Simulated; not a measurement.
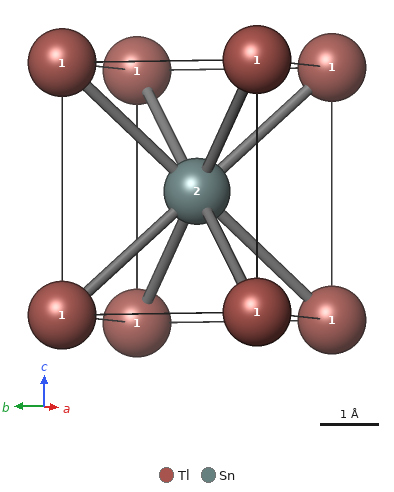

*The input geometry (ball-and-stick view of the cell of the calculation, seen at an oblique angle; atoms are numbered from 1 in the order of the input). An atom can appear more than once, as a periodic image.*

Run report: TlSn, single-point calculation

TlSn (P4/mmm, 2 atoms in the cell), computed with DFT, PBEsol, plane waves, PAW, no spin polarisation.

The structure derives from an entry of the Crystallography Open Database. Figures and captions count atoms from 1; the log counts them from 0 in places.

The input
```yaml
crystal:
  lattice:
    - [3.6147290223, 0.0, 0.0]
    - [0.0, 3.6147290223, 0.0]
    - [0.0, 0.0, 4.3749989796]
  atoms:
    - { symbol: Tl, position: [0.0, 0.0, 0.0] }
    - { symbol: Sn, position: [0.5, 0.5, 0.5] }
basis:
  ecutwfc: 420
  ecutrho_ratio: 4
kpoints:
  mp_grid: { grid: [10, 10, 8] }
hamiltonian:
  xc: pbesol
scf:
  occupations: { method: gaussian, width: 0.05 }
  algorithm: direct_min
output:
  forces: true
  stress: true
```

Run as:
```bash
dft run input.yaml --threads 4 --pin off --max-ram 9216MiB --backend cpu --events-out ev --progress --plain --runs-dir out
```

Log
```
Engine: dft, aarch64-unknown-linux-gnu
Pseudopotentials: kind: paw
Pseudopotential: Tl, paw, valence charge 13, recommended cutoff 420 eV (normal), Tl.paw
Pseudopotential: Sn, paw, valence charge 14, recommended cutoff 420 eV (normal), Sn.paw
Functional definition: PBEsol
  exchange = pbesol_x
  correlation = pbesol_c
Crystal: 2 atoms, lattice volume = 57.165 Å³
Basis set: ecut = 420 eV, 1103 PW (Γ), exchange–correlation on 50×50×60 points (8 copies of the dense FFT grid, shifted against one another)
Bands: 18, of which v1, the nominal top of the filled ones, is band 14 counted from 1 (13 counted from 0)
Symmetry: 16 space group operations
Space group: P4/mmm (ITA 123), of the structure as read, at distance tolerance 3.9e-5 Å
k-points: 105 of 800
Non-local potential: Tl, projectors of the file, l = 0: 2, l = 1: 2, l = 2: 2, l = 3: 1
Non-local potential: Sn, projectors of the file, l = 0: 2, l = 1: 2, l = 2: 2, l = 3: 2
PAW form: soft (Blöchl's): semilocal exchange-correlation on the pseudo side does not see the compensation charge
PAW frozen core: Tl, regenerated for the run's functional, and the local potential with it (the file was generated under x = pbe(κ = 0.804, μ = 0.2195149727645171), c = pbe(β = 0.06672455060314922))
PAW frozen core: Sn, regenerated for the run's functional, and the local potential with it (the file was generated under x = pbe(κ = 0.804, μ = 0.2195149727645171), c = pbe(β = 0.06672455060314922))
PAW one-centre angular grid: Tl, 590 points (default); XC on 64 Gauss nodes
PAW one-centre angular grid: Sn, 590 points (default); XC on 64 Gauss nodes
Initial density: superposition of atomic densities (neutral atoms: chi_scale 0, normalization atom), corrected by the library's trained network
Initial wavefunctions: pseudopotential atomic-orbital guess
Functional: x = pbesol(κ = 0.804, μ = 0.12345679012345678), c = pbesol(β = 0.046)
SCF iter   1: F=—  HF=-17245.334676 eV  |F-HF|=—  |Δ(HF+E_count)|=         —  Δρ=2.51e-3  dr2=3.25e-3  ethr=1.77e-3  ⟨swp⟩=7.1  Hψ=8051  notcnv=0
preconditioner: auto → Kerker (q_TF=auto, 2.408 Å⁻¹)  [metal: Δε(μ)=0.019 eV  Ē_g=17.046 eV  σ=0.050 eV  W_gap=0.21  n_scr=14 (ndim 8)  ℏωp=25.5 eV  f_vac=0.000  D(μ)=1.73/eV (n_scr^D=14)]
SCF iter   2: F=—  HF=-17245.334289 eV  |F-HF|=—  |Δ(HF+E_count)|=   3.87e-4  Δρ=1.87e-3  dr2=1.77e-3  ethr=1.20e-5  ⟨swp⟩=4.2  Hψ=6280  notcnv=0  defer=8
iter 3 solved again at ethr=1.61e-7 eV; its pass at ethr=6.55e-6 eV (dr2=4.35e-5 eV) is discarded
SCF iter   3: F=—  HF=-17245.333316 eV  |F-HF|=—  |Δ(HF+E_count)|=   9.73e-4  Δρ=2.34e-4  dr2=3.87e-5  ethr=1.61e-7  ⟨swp⟩=4.0  Hψ=8130  notcnv=0  defer=3
eigensolver tolerance schedule: the retry pair's looser diagonalisation over-reported the residual by 0.12 of it (diagonalisation noise at 0.13 of the residual, at the tolerance the schedule requests for it); recorded, not acted on — ethr = c·dr2/N_el stays at c = 1.0e-1
SCF iter   4: F=—  HF=-17245.333297 eV  |F-HF|=—  |Δ(HF+E_count)|=   1.83e-5  Δρ=1.95e-5  dr2=3.82e-7  ethr=1.43e-7  ⟨swp⟩=2.0  Hψ=3315  notcnv=0  defer=1
SCF iter   5: F=-17245.333297 eV  HF=-17245.333297 eV  |F-HF|=1.80e-9  |Δ(HF+E_count)|=   8.19e-8  Δρ=2.71e-6  dr2=1.81e-9  ethr=1.42e-9  ⟨swp⟩=4.0  Hψ=4728  notcnv=0  defer=1
SCF 1 converged in 5 iterations: F = -17245.333297 eV  dr2 = 1.81e-9
  Residual-converged pass: ⟨swp⟩=3.7  Hψ=4854  notcnv=0  max |occ|·‖R‖ = 6.7e-6 eV (tolerance 6.7e-6 eV)  dr2=1.64e-9  dr2_onsite=9.08e-10  max |Δocc| = 9.9e-10
  greatest PAW one-centre occupation: 0.992 electrons in one spin orbital (limit 2), on the Sn atom at site 1 (counted from 0), in its partial waves of l = 2
```

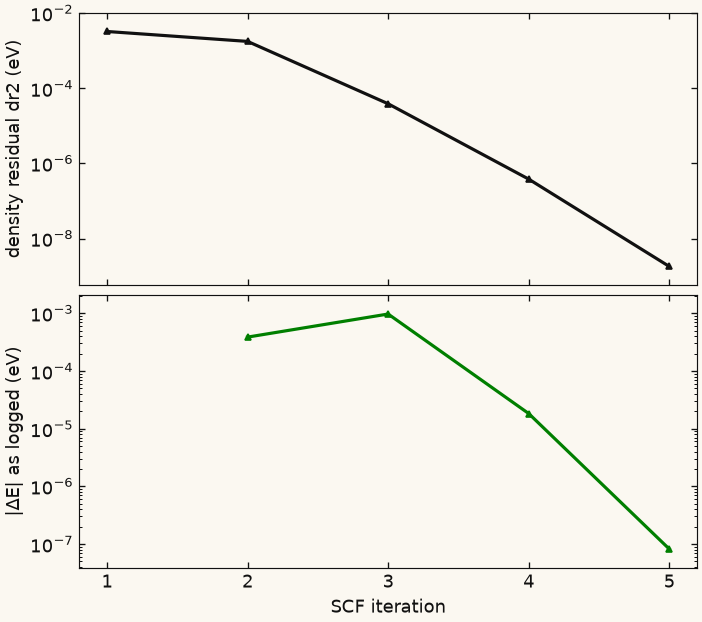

*Convergence of the self-consistent field: density residual dr2 and size of the energy change against the SCF iteration.*

The residual falls at every step.

```
SCF converged after 5 iterations
Stability not checked: this state was not tested for a lower state beside it, because a direct minimisation reached the state, and no test of it is asked (direct_minimisation; see scf.lower_state_search)
Free energy (F): -17245.333297 eV
Harris-Foulkes:  -17245.333297 eV  (|F-HF|=1.80e-9)
Internal energy: -17245.331121 eV  (E = F + TS)
E sigma→0 (E₀):  -17245.332209 eV
Entropy (-TS):   -0.002176 eV (-1.088 meV/atom)
Fermi energy:    9.991310 eV
--- Per-component energies (eV) ---
  E_band       = -85.568718
  E_kinetic    = 519.416843
  E_local      = -1738.552633  (includes V_loc(G=0)·N_el)
  E_nonlocal   = 288.075283
  E_hartree    = 854.961348
  E_xc         = -608.209786
  E_vxc        = -239.163575  (∫ρ·V_xc dr)
  E_paw        = -14080.663507  (= ΣΔE_a)
  E_vpaw       = -625.267737  (= ΣTr[D̂ρ^β])
  E_aug_tail   = 0.000033  (compensation charges beyond the density's cutoff)
  E_ewald      = -2480.681807
  E_core_change = 0.323105  (= ΣΔE_core)
  E_smearing   = -0.002176  (= −TS)
  E_closure    = 0.000000  (closes the sum)
  Σ components = -17245.333297   (vs F -17245.333297, Δ=0.00e0)
--- Forces (eV/Å), atoms counted from 1 ---
  atom   1  Tl    -0.00000000    -0.00000000     0.00000000
  atom   2  Sn     0.00000000     0.00000000     0.00000000
  max |Σ_I F_I| component: 4.93e-29 eV/Å
--- Stress (GPa, compression-positive) ---
       -2.510777       0.000000       0.000000
        0.000000      -2.510777       0.000000
        0.000000       0.000000      -0.268981
  P = ⅓ Tr σ = -1.7635 GPa (-17.635 kbar)
--- Band table (eV; the first three rows and the last of 105) ---
  k-point 0: bands = ["-11.4005", "-11.3617", "-11.3329", "-11.3329", "-11.3253", "-1.4438", "-1.3244", "-1.1189", "-1.1189", "-1.0592", "-0.3284", "7.1737", "8.5086", "11.7129", "11.7129", "15.2655", "16.1053", "18.8375"]
  k-point 1: bands = ["-11.4004", "-11.3601", "-11.3332", "-11.3332", "-11.3252", "-1.4434", "-1.3141", "-1.1248", "-1.1248", "-1.0594", "-0.1992", "5.9561", "9.7740", "11.8700", "11.8700", "15.5304", "16.1567", "18.1557"]
  k-point 2: bands = ["-11.4001", "-11.3561", "-11.3337", "-11.3337", "-11.3250", "-1.4426", "-1.2924", "-1.1388", "-1.1388", "-1.0599", "0.1923", "4.3989", "11.4052", "12.3263", "12.3263", "16.2448", "16.3002", "17.0159"]
  k-point 104: bands = ["-11.3740", "-11.3581", "-11.3581", "-11.3093", "-11.2858", "-1.3977", "-1.3333", "-1.3333", "-1.0355", "-0.9042", "5.0416", "6.1476", "9.0896", "9.0896", "9.9313", "9.9313", "10.2690", "10.6059"]
```

Results in brief

```json
{"quantity": "outcome", "value": "converged"}
{"quantity": "space group (tolerance 0.01 Å)", "value": "P4/mmm (123)"}
{"quantity": "electrons treated", "value": "27"}
{"quantity": "free energy", "value": "−17245.3333 eV"}
{"quantity": "Fermi energy", "value": "9.991 eV"}
{"quantity": "pressure", "value": "−1.76 GPa"}
{"quantity": "largest force (length of the vector)", "value": "under 0.001 eV/Å"}
{"quantity": "hardware", "value": "4 threads of Arm Neoverse V2, 112 GiB of memory available, shared host"}
{"quantity": "wall time", "value": "4.3 s (CPU time 16 s)"}
{"quantity": "peak memory", "value": "0.52 GiB"}
```

Notes

Settings chosen away from the usual ones: scf.algorithm = "direct_min". Spin–orbit coupling is left out, which matters for Tl.
